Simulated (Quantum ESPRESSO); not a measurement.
# Sn K-edge XANES of Sn (Fd-3m), part 2 of 4

Aim: the near-edge shape at the Sn K edge of Sn (Fd-3m), and what the core hole does to it.

Quantum ESPRESSO 7.5; X-ray absorption near-edge structure, plane-wave PAW PBE, one-electron final states by a Lanczos continued fraction.

So far. Step 2 (Ground state of the crystal): On this mesh the highest filled and lowest empty levels lie 0.32 eV apart, but the smearing tails reach them, so the set-up went on as for a metal, with the excited electron kept in a neutral cell. Step 3 (Spectrum without a core hole, Sn atom 1): Main maxima below 30 eV (height): 9.0 eV (1.09). A K edge sees empty p states on the absorber.

The database entry behind the starting cell differs from later determinations by our own check (about 0.3 % short, nanocrystals), so it need not match the best structure at ambient conditions.

### Step 6. Supercell with XCH, Sn atom 1

Level of this step: plane-wave PAW DFT, PBE, scalar-relativistic, self-consistent field (Quantum ESPRESSO).

The holes are 6.5 Å apart. The excited electron is kept in the cell, where it fills the lowest empty states and screens the hole.

scf.in

```
&control
   calculation='scf', prefix='x', pseudo_dir='../pp', outdir='tmp', tprnfor=.true.
/
&system
   ibrav=0, nat=8, ntyp=2, nbnd=70
   ecutwfc=48, ecutrho=280
   occupations='smearing', smearing='mv', degauss=0.015
/
&electrons
   conv_thr=8.0e-08, electron_maxstep=120
   mixing_beta=0.5
/
ATOMIC_SPECIES
Sn0 1.0 Sn.pbe-dn-kjpaw-1sch.UPF
Sn 1.0 Sn.pbe-dn-kjpaw.UPF
CELL_PARAMETERS angstrom
  0.00000000 -6.46668560 0.00000000
  -6.46668560 0.00000000 0.00000000
  0.00000000 0.00000000 -6.46668560
ATOMIC_POSITIONS crystal
Sn0  0.25000000 0.25000000 0.25000000
Sn   0.75000000 0.25000000 0.75000000
Sn   0.25000000 0.75000000 0.75000000
Sn   0.75000000 0.75000000 0.25000000
Sn   0.50000000 0.50000000 0.50000000
Sn   0.00000000 0.50000000 0.00000000
Sn   0.50000000 0.00000000 0.00000000
Sn   0.00000000 0.00000000 0.50000000
K_POINTS automatic
4 4 4 0 0 0
```

On the command line:

```
OMP_NUM_THREADS=1 mpirun --oversubscribe --bind-to none -np 4 pw.x -nk 4 -in scf.in > scf.out
```

The log of the run:

```text
     [... banner and references ...]
[banner, memory and clock lines left out]
using ibrav=0 with symmetry is DISCOURAGED, use correct ibrav instead

     G-vector sticks info

     bravais-lattice index     =            0
     lattice parameter (alat)  =      12.2203  a.u.
     unit-cell volume          =    1824.9116 (a.u.)^3
     number of atoms/cell      =            8
     number of atomic types    =            2
     number of electrons       =       113.00
     number of Kohn-Sham states=           70
     kinetic-energy cutoff     =      48.0000  Ry
     charge density cutoff     =     280.0000  Ry
     scf convergence threshold =      8.0E-08
     mixing beta               =       0.5000
     number of iterations used =            8  plain     mixing
     Exchange-correlation= SLA  PW   PBX  PBC
                           (   1   4   3   4   0   0   0)

     celldm(1)=  12.220265  celldm(2)=   0.000000  celldm(3)=   0.000000
     celldm(4)=   0.000000  celldm(5)=   0.000000  celldm(6)=   0.000000

     crystal axes: (cart. coord. in units of alat)
               a(1) = (   0.000000  -1.000000   0.000000 )
               a(2) = (  -1.000000   0.000000   0.000000 )
               a(3) = (   0.000000   0.000000  -1.000000 )

     reciprocal axes: (cart. coord. in units 2 pi/alat)
               b(1) = ( -0.000000 -1.000000 -0.000000 )
               b(2) = ( -1.000000 -0.000000 -0.000000 )
               b(3) = ( -0.000000 -0.000000 -1.000000 )

     PseudoPot. #1 for Sn:     Pseudo is Projector augmented-wave + core cor, Zval = 15.0

     PseudoPot. #2 for Sn:     Pseudo is Projector augmented-wave + core cor, Zval = 14.0

[...]
Davidson diagonalization with overlap
     ethr =  8.55E-11,  avg # of iterations =  2.4

     End of self-consistent calculation

          k =-0.0000-0.0000-0.0000 ( 10251 PWs)   bands (ev):

   -21.3495 -21.3495 -21.3495 -21.3318 -21.3318 -13.6399 -13.6399 -13.6399
   -13.6105 -13.6105 -13.6105 -13.5565 -13.5565 -13.5565 -13.5378 -13.5186
   -13.5186 -13.4833 -13.4833 -13.4263 -13.4263 -13.4263 -13.4053 -13.4053
[...]
5.1142   5.1142   5.6386   5.6386   5.6386   7.1437   7.9469   7.9469
     7.9469   8.7208   8.7510   8.7510   8.7510   8.8515   8.8515  10.1207
    10.1207  10.1207  13.0659  15.3153  15.3153  15.3154

     [... bands of 9 further k-points ...]

     the Fermi energy is     8.7274 ev

!    total energy              =   -3526.53218961 Ry
     total all-electron energy =    -96681.963931 Ry
     estimated scf accuracy    <          5.2E-09 Ry
     smearing contrib. (-TS)   =      -0.00126783 Ry
     internal energy E=F+TS    =   -3526.53092178 Ry

     The total energy is F=E-TS. E is the sum of the following terms:
     one-electron contribution =    -601.05651399 Ry
     hartree contribution      =     378.31443182 Ry
     xc contribution           =    -387.31499193 Ry
     ewald contribution        =    -703.76273955 Ry
     one-center paw contrib.   =   -2212.71110813 Ry

     convergence has been achieved in   8 iterations

     Forces acting on atoms (cartesian axes, Ry/au):

     atom    1 type  1   force =    -0.00000000   -0.00000000   -0.00000000
     atom    2 type  2   force =    -0.00000000   -0.00000000   -0.00000000
     atom    3 type  2   force =    -0.00000000   -0.00000000   -0.00000000
[...]
atom    7 type  2   force =     0.00891483   -0.00891483    0.00891483
     atom    8 type  2   force =     0.00891483    0.00891483   -0.00891483

     Total force =     0.030882     Total SCF correction =     0.000026

     XML data file, charge density, pseudopotentials, collected wavefunctions
```

The job ended after 50 s (4 MPI ranks of Intel Xeon Platinum 8488C (Sapphire Rapids), shared host; peak memory 0.33 GiB).

Energy with the hole: -1315425.132 eV, cores included.

### Step 7. Spectrum with XCH, Sn atom 1

The Lanczos recursion gives the spectrum without computing empty bands; each polarisation needs a run of its own on the full k mesh. xe0 is set between filled and empty states, and states below it are cut, here at the Fermi level, which holds the excited electron. The file of filecore holds the core orbital, taken from the hole-free data set.

xspectra.in

```
&input_xspectra
   calculation='xanes_dipole', edge='K'
   prefix='x', outdir='tmp', xiabs=1, xe0=8.7274
   xonly_plot=.false., x_save_file='xanes.sav'
   xniter=3000, xcheck_conv=20, xerror=0.005
   xcoordcrys=.false., xepsilon(1)=1, xepsilon(2)=0, xepsilon(3)=0
/
&plot
   xnepoint=501, xemin=-10, xemax=70, terminator=.true., cut_occ_states=.true.
   xgamma=0.4
/
&pseudos
   filecore='../Sn.wfc'
/
&cut_occ
   cut_desmooth=0.1, cut_stepl=0.05, cut_stepu=0.05, cut_ierror=1e-5
/
4 4 4 0 0 0
```

On the command line:

```
OMP_NUM_THREADS=1 mpirun --oversubscribe --bind-to none -np 4 xspectra.x -nk 4 -in xspectra.in > xspectra.out
```

The log of the run:

```text
     [... banner and references ...]
Reading input_file

     calculation: xanes_dipole

     xepsilon  [cartesian coordinates]:   1.000000   0.000000   0.000000

     xonly_plot: FALSE
        => complete calculation: Lanczos + spectrum plot

     filecore (core-wavefunction file): ../Sn.wfc

     main plot parameters:
        cut_occ_states: TRUE
        gamma_mode:  constant
        -> using xgamma [eV]:  0.40
        xemin [eV]: -10.00
        xemax [eV]:  70.00
        xnepoint:  501
        xe0 [eV]:   8.727400 (energy zero read in input file)

     WARNING: variable ef_r is obsolete

                      Reading SCF save directory: x.save

     tmp/x.save/

     Exchange-correlation= PBE
                           (   1   4   3   4   0   0   0)

     G-vector sticks info

                           Getting the Fermi energy

     From SCF save directory:
        ehomo [eV]:    8.9931 (highest occupied level)
        elumo [eV]:    9.1223 (lowest occupied level)
        ef    [eV]:    8.9931

     -> ef (in eV) will be written in x_save_file

                           Energy zero of the spectrum

     -> ef will NOT be used as energy zero of the spectrum
       (because xe0 read in input file)

     G-vector sticks info

     bravais-lattice index     =            0
     lattice parameter (alat)  =      12.2203  a.u.
     unit-cell volume          =    1824.9116 (a.u.)^3
     number of atoms/cell      =            8
     number of atomic types    =            2
     number of electrons       =       113.00
     number of Kohn-Sham states=           70
     kinetic-energy cutoff     =      48.0000  Ry
     charge density cutoff     =     280.0000  Ry
     Exchange-correlation= PBE
                           (   1   4   3   4   0   0   0)

     celldm(1)=  12.220265  celldm(2)=   0.000000  celldm(3)=   0.000000
     celldm(4)=   0.000000  celldm(5)=   0.000000  celldm(6)=   0.000000

     crystal axes: (cart. coord. in units of alat)
               a(1) = (   0.000000  -1.000000   0.000000 )
               a(2) = (  -1.000000   0.000000   0.000000 )
               a(3) = (   0.000000   0.000000  -1.000000 )

     reciprocal axes: (cart. coord. in units 2 pi/alat)
               b(1) = ( -0.000000 -1.000000 -0.000000 )
               b(2) = ( -1.000000 -0.000000 -0.000000 )
               b(3) = ( -0.000000 -0.000000 -1.000000 )

     PseudoPot. #1 for Sn:     Pseudo is Projector augmented-wave + core cor, Zval = 15.0

     PseudoPot. #2 for Sn:     Pseudo is Projector augmented-wave + core cor, Zval = 14.0

     atomic species   valence    mass     pseudopotential
     Sn0              15.00     1.00000     Sn( 1.00)
     Sn               14.00     1.00000     Sn( 1.00)

     24 Sym. Ops. (no inversion) found

   Cartesian axes

     site n.     atom                  positions (alat units)
         1        Sn0    tau(   1) = (  -0.2500000  -0.2500000  -0.2500000  )
         2        Sn     tau(   2) = (  -0.2500000  -0.7500000  -0.7500000  )
         3        Sn     tau(   3) = (  -0.7500000  -0.2500000  -0.7500000  )
         4        Sn     tau(   4) = (  -0.7500000  -0.7500000  -0.2500000  )
         5        Sn     tau(   5) = (  -0.5000000  -0.5000000  -0.5000000  )
         6        Sn     tau(   6) = (  -0.5000000   0.0000000   0.0000000  )
         7        Sn     tau(   7) = (   0.0000000  -0.5000000   0.0000000  )
         8        Sn     tau(   8) = (   0.0000000   0.0000000  -0.5000000  )

     number of k points=    64  Marzari-Vanderbilt smearing, width (Ry)=  0.0150
                       cart. coord. in units 2pi/alat
        k(    1) = (  -0.0000000  -0.0000000  -0.0000000), wk =   0.0312500
        k(    2) = (  -0.0000000  -0.0000000  -0.2500000), wk =   0.0312500
        k(    3) = (  -0.0000000  -0.0000000  -0.5000000), wk =   0.0312500
        k(    4) = (  -0.0000000  -0.0000000  -0.7500000), wk =   0.0312500
        k(    5) = (  -0.2500000  -0.0000000  -0.0000000), wk =   0.0312500
[...]
k(   62) = (  -0.7500000  -0.7500000  -0.2500000), wk =   0.0312500
        k(   63) = (  -0.7500000  -0.7500000  -0.5000000), wk =   0.0312500
        k(   64) = (  -0.7500000  -0.7500000  -0.7500000), wk =   0.0312500

     Dense  grid:   144397 G-vectors     FFT dimensions: (  72,  72,  72)

     Smooth grid:    82057 G-vectors     FFT dimensions: (  54,  54,  54)

     The potential is recalculated from file :
     tmp/x.save/charge-density

     Starting wfcs are   72 atomic wfcs
     Checking if some PAW data can be deallocated...

               Reading core wavefunction file for the absorbing atom

     ../Sn.wfc successfully read

                              Attributing the PAW radii
                     for the absorbing atom [units: Bohr radius]

        PAW proj 1: r_paw(l= 0)= 3.00  (1.5*r_cut)
        PAW proj 2: r_paw(l= 0)= 3.00  (1.5*r_cut)
        PAW proj 3: r_paw(l= 1)= 3.45  (1.5*r_cut)
        PAW proj 4: r_paw(l= 1)= 3.45  (1.5*r_cut)
        PAW proj 5: r_paw(l= 2)= 2.40  (1.5*r_cut)
        PAW proj 6: r_paw(l= 2)= 2.40  (1.5*r_cut)

        NB: The calculation will not necessary use all these r_paw values.
            - For a edge in the electric-dipole approximation,
              only the r_paw(l=1) values are used.
            - For a K edge in the electric-quadrupole approximation,
              only the r_paw(l=2) values are used.

            - For a L2 or L3 edge in the electric-quadrupole approximation,

              all projectors (s, p and d) are used.

                          Starting XANES calculation
                     in the electric dipole approximation

     Method of calculation based on the Lanczos recursion algorithm
        - STEP 1: Construction of a kpoint-dependent Lanczos basis,
          in which the Hamiltonian is tridiagonal (each 'iter'
          corresponds to the calculation of one more Lanczos vector)
        - STEP 2: Calculation of the cross-section as a continued fraction
          averaged over the k-points.

     ... Begin STEP 1 ...

        Radial transition matrix element(s) used in the calculation of the
        initial vector of the Lanczos basis (|tilde{phi}_abs> normalized)
        | For PAW proj. (l=1) #1: radial matrix element =   0.001143307
        | For PAW proj. (l=1) #2: radial matrix element =   0.002110185

NB: the    16 k-point are not all listed below because npool=  4
        |-------------------------------------------------------------
        ! k-point #     1:  (-0.0000, -0.0000, -0.0000),  0.0312,   1
        |-------------------------------------------------------------
 okvan= T
        |   Norm of the initial Lanczos vector: 0.15574321E-02
        |   Estimated error at iter     20:   1.00654612
        |   Estimated error at iter     40:   0.43531866
        |   Estimated error at iter     60:   0.34785122
        |   Estimated error at iter     80:   0.12266538
        |   Estimated error at iter    100:   0.33293427
[...]
!   => CONVERGED at iter    400 with error=  0.00220237
        |-------------------------------------------------------------
        ! k-point #     2:  (-0.0000, -0.0000, -0.2500),  0.0312,   1
        |-------------------------------------------------------------
 okvan= T
        |   Norm of the initial Lanczos vector: 0.15574327E-02
[...]
!   => CONVERGED at iter    600 with error=  0.00482207
        |-------------------------------------------------------------
     [... 13 further k-points ...]
        ! k-point #    16:  (-0.7500, -0.0000, -0.7500),  0.0312,   1
        |-------------------------------------------------------------
 okvan= T
        |   Norm of the initial Lanczos vector: 0.15574329E-02
[...]
|   Estimated error at iter    580:   0.00617703
        |   Estimated error at iter    600:   0.01079746
        |   Estimated error at iter    620:   0.00600955
        !   => CONVERGED at iter    640 with error=  0.00311980

     Results of STEP 1 successfully written in x_save_file
     x_save_file name:
     ->  xanes.sav
     x_save_file version:  2

     ... End STEP 1 ...

     ... Begin STEP 2 ...

     The spectrum is calculated using the following parameters:
        xe0 [eV]:    8.7274
        the occupied states are elimintate from the spectrum
        xemin [eV]: -10.00
        xemax [eV]:  70.00
        xnepoint:  501
        constant broadening parameter [eV]:    0.400
        Core level energy [eV]: -0.2920E+05
         (from electron binding energy of neutral atoms in X-ray data booklet)

     Cross-section successfully written in xanes.dat

     ... End STEP 2 ...

                                END JOB XSpectra
```

The job ended after 2.2 min (4 MPI ranks; peak memory 0.22 GiB; 8.7 min of CPU time).

The Sn K spectrum, Sn atom 1, excited-electron core hole (neutral cell) (energy from the energy zero of the input (xe0, at the border of filled and empty states); intensity scaled to a mean of 1 over the first 20 eV; folded afterwards to Lorentzian half width 4.25 eV; the points at xe0, where the cut of filled states can leave a spike, are interpolated):

```
E (eV)  intensity
  -2.0       0.50
  -0.5       0.66
   1.0       0.82
   2.5       0.94
   4.0       1.01
   5.5       1.04
   7.0       1.05
   8.5       1.04
  10.0       1.01
  11.5       0.99
  13.0       0.98
  14.5       0.99
  16.0       1.02
  17.5       1.06
  19.0       1.09
  20.5       1.09
  22.0       1.10
  23.5       1.11
  25.0       1.14
  26.5       1.16
  28.0       1.17
  29.5       1.19
  31.0       1.19
```

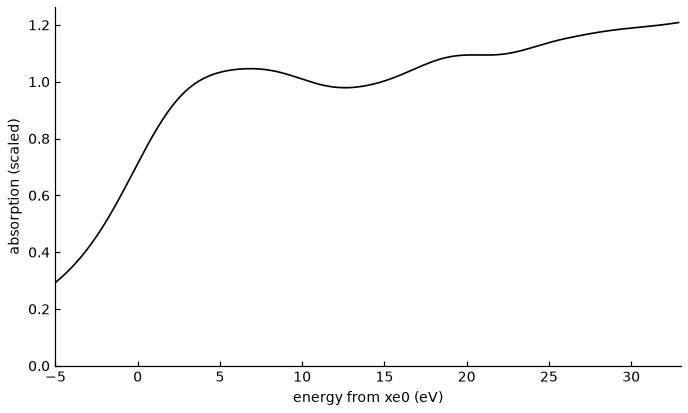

The Sn K edge, Sn atom 1, excited-electron core hole (neutral cell): main maxima at 6.8 eV.

Main maxima below 30 eV (height): 6.8 eV (1.05). 

### Step 8. Spectrum with XCH, other settings, Sn atom 1

Another set-up is tried: limit of Lanczos steps from 3000 to low.

Changes to xspectra.in since step 7:

```diff
@@ -4,3 +4,3 @@
    xonly_plot=.false., x_save_file='xanes.sav'
-   xniter=3000, xcheck_conv=20, xerror=0.005
+   xniter=40, xcheck_conv=20, xerror=0.005
    xcoordcrys=.false., xepsilon(1)=1, xepsilon(2)=0, xepsilon(3)=0
@@ -17,2 +17,2 @@
 /
-4 4 4 0 0 0
+3 3 3 0 0 0
```

The log of the run:

```text
     [... banner and references ...]
Reading input_file

     calculation: xanes_dipole

     xepsilon  [cartesian coordinates]:   1.000000   0.000000   0.000000

     xonly_plot: FALSE
        => complete calculation: Lanczos + spectrum plot

     filecore (core-wavefunction file): ../Sn.wfc

     main plot parameters:
        cut_occ_states: TRUE
        gamma_mode:  constant
        -> using xgamma [eV]:  0.40
        xemin [eV]: -10.00
        xemax [eV]:  70.00
        xnepoint:  501
        xe0 [eV]:   8.727400 (energy zero read in input file)

[...]
x_save_file name:
     ->  xanes.sav
     x_save_file version:  2

     ... End STEP 1 ...

     ... Begin STEP 2 ...

     The spectrum is calculated using the following parameters:
        xe0 [eV]:    8.7274
        the occupied states are elimintate from the spectrum
        xemin [eV]: -10.00
        xemax [eV]:  70.00
        xnepoint:  501
        constant broadening parameter [eV]:    0.400
        Core level energy [eV]: -0.2920E+05
         (from electron binding energy of neutral atoms in X-ray data booklet)

     Cross-section successfully written in xanes.dat

     ... End STEP 2 ...

                                END JOB XSpectra
```

Run time: 10 s. Hardware: 4 MPI ranks; peak memory 0.21 GiB.

The run stopped without converging, so none of its numbers is a property of the system.

The fault put into the input: too few Lanczos steps.

The first core-hole run, which has the sound setting, is the one that is kept.

### Step 9. Supercell with FCH, Sn atom 1

The holes are 6.5 Å apart. The excited electron is left out and a uniform background balances the charge.

Changed against the first core-hole run: core hole to FCH.

Changes to scf.in since step 6:

```diff
@@ -4,5 +4,6 @@
 &system
-   ibrav=0, nat=8, ntyp=2, nbnd=70
+   ibrav=0, nat=8, ntyp=2, nbnd=69
    ecutwfc=48, ecutrho=280
    occupations='smearing', smearing='mv', degauss=0.015
+   tot_charge=1
 /
```

On the command line:

```
OMP_NUM_THREADS=1 mpirun --oversubscribe --bind-to none -np 4 pw.x -nk 4 -in scf.in > scf.out
```

The log of the run:

```text
     [... banner and references ...]
[banner, memory and clock lines left out]
using ibrav=0 with symmetry is DISCOURAGED, use correct ibrav instead

     G-vector sticks info

     bravais-lattice index     =            0
     lattice parameter (alat)  =      12.2203  a.u.
     unit-cell volume          =    1824.9116 (a.u.)^3
     number of atoms/cell      =            8
     number of atomic types    =            2
     number of electrons       =       112.00
     number of Kohn-Sham states=           69
     kinetic-energy cutoff     =      48.0000  Ry
     charge density cutoff     =     280.0000  Ry
     scf convergence threshold =      8.0E-08
     mixing beta               =       0.5000
     number of iterations used =            8  plain     mixing
     Exchange-correlation= SLA  PW   PBX  PBC
                           (   1   4   3   4   0   0   0)

     celldm(1)=  12.220265  celldm(2)=   0.000000  celldm(3)=   0.000000
     celldm(4)=   0.000000  celldm(5)=   0.000000  celldm(6)=   0.000000

     crystal axes: (cart. coord. in units of alat)
               a(1) = (   0.000000  -1.000000   0.000000 )
               a(2) = (  -1.000000   0.000000   0.000000 )
               a(3) = (   0.000000   0.000000  -1.000000 )

     reciprocal axes: (cart. coord. in units 2 pi/alat)
               b(1) = ( -0.000000 -1.000000 -0.000000 )
               b(2) = ( -1.000000 -0.000000 -0.000000 )
               b(3) = ( -0.000000 -0.000000 -1.000000 )

     PseudoPot. #1 for Sn:     Pseudo is Projector augmented-wave + core cor, Zval = 15.0

     PseudoPot. #2 for Sn:     Pseudo is Projector augmented-wave + core cor, Zval = 14.0

[...]
Davidson diagonalization with overlap
     ethr =  2.64E-10,  avg # of iterations =  3.1

     End of self-consistent calculation

          k =-0.0000-0.0000-0.0000 ( 10251 PWs)   bands (ev):

   -21.5857 -21.5857 -21.5857 -21.5683 -21.5683 -13.6544 -13.6544 -13.6544
   -13.6231 -13.6231 -13.6231 -13.5806 -13.5806 -13.5806 -13.5732 -13.5352
   -13.5352 -13.5163 -13.5163 -13.4686 -13.4686 -13.4686 -13.4478 -13.4478
[...]
5.1212   5.1212   5.7237   5.7237   5.7237   7.1578   7.9836   7.9836
     7.9836   8.8546   8.8678   8.8678   8.8678   8.9827   8.9827  10.1961
    10.1961  10.1961  13.2960  15.3359  15.3359

     [... bands of 9 further k-points ...]

     the Fermi energy is     7.8786 ev

!    total energy              =   -3527.15042838 Ry
     total all-electron energy =    -96682.582170 Ry
     estimated scf accuracy    <       0.00000003 Ry
     smearing contrib. (-TS)   =       0.00064170 Ry
     internal energy E=F+TS    =   -3527.15107009 Ry

     The total energy is F=E-TS. E is the sum of the following terms:
     one-electron contribution =    -602.06479273 Ry
     hartree contribution      =     377.95888747 Ry
     xc contribution           =    -386.60472880 Ry
     ewald contribution        =    -703.76273955 Ry
     one-center paw contrib.   =   -2212.67769648 Ry

     convergence has been achieved in   8 iterations

     Forces acting on atoms (cartesian axes, Ry/au):

     atom    1 type  1   force =    -0.00000000   -0.00000000   -0.00000000
     atom    2 type  2   force =    -0.00000000   -0.00000000   -0.00000000
     atom    3 type  2   force =    -0.00000000   -0.00000000   -0.00000000
[...]
atom    7 type  2   force =     0.00914869   -0.00914869    0.00914869
     atom    8 type  2   force =     0.00914869    0.00914869   -0.00914869

     Total force =     0.031692     Total SCF correction =     0.000184

     XML data file, charge density, pseudopotentials, collected wavefunctions
```

It took 51 s on 4 MPI ranks; peak memory 0.33 GiB; 3.4 min of CPU time.

Energy with the hole: -1315433.543 eV, cores included.

(Continued in part 3 of 4.)

[Banner, clock and machine lines of the logs are left out without a mark of their own.]

[Logs are printed without paths, hosts, clocks, repeated set-up lines and the standing remarks that a program may print on its own settings, such as how far it seeks lower states.]

[Hosts, paths, dates, database ids (printed as entryN), source tags and the programs' standing remarks are cut or masked in the printed files.]

[Lists of maxima count a maximum above −3 eV only where it reaches 4 % of the highest in the window and stands out from its surroundings by 2 % of it (1.5 % where it reaches 55 %); shoulders and weaker maxima are passed over, and of the rest the first, up to two pre-edge ones and the few strongest are named.]
